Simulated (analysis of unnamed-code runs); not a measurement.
# Formation energy of La_Zr in ZrO₂

La on a Zr site (La_Zr) in ZrO₂ (Pca2₁), in a supercell of 96 atoms. The total energies were computed with PBEsol in Quantum ESPRESSO. Formation energies are given with chemical potentials of the pure elements. For Zr that is the Zr-rich limit. Other conditions shift all charge states alike, by an amount that depends on the compounds of La too. The solid line is the lowest formation energy, dotted lines continue each charge state, and the slope is the charge.

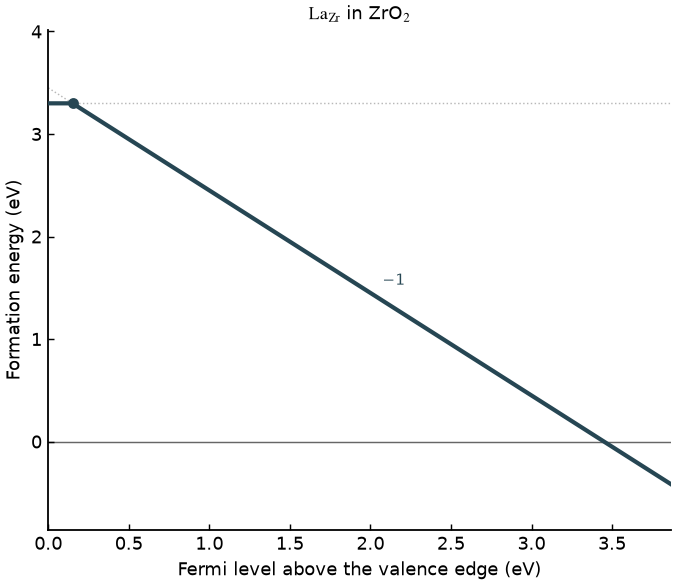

**Which charge state is the lowest with the Fermi level 3.1 eV above the valence edge, and what does the defect cost there?** −1, at 0.35 eV.

**Where is the level ε(0/−1)?** 0.15 eV above the valence edge, which is 3.71 eV below the conduction edge.

**Does it act as a donor or an acceptor when the Fermi level is in the middle of the gap?** As an acceptor: it is negatively charged.

Levels within about 0.2 eV of a band edge can't be told from shallow ones in a cell of 96 atoms. Where a line runs below zero the crystal would take up the defect until the Fermi level has moved. Charge states from 0 to −1 were run. The corrections for finite cell size reach 0.04 eV. PBEsol gives a gap of 3.86 eV, probably less than the measured one, and it can misplace deep levels by an eV or more. La is taken from the pure element. If one of its compounds is more stable under these conditions, the defect costs more, by the same amount in every charge state. Whether ZrO₂ takes this structure at room conditions isn't tested here.

Wall times in the study that this comes from, which may hold more runs than are used here (Quantum ESPRESSO's pw.x and pp.x, relaxation of atoms and post-processing, LaZr31O64, 96 atoms, cutoff 367.4 eV), all on 4 MPI ranks of Arm Neoverse V1, shared host:

| level | charge | wall time |
| --- | --- | --- |
| PBEsol | -1 | 19 min |
| PBEsol, spin-polarised | 0 | 18 min |
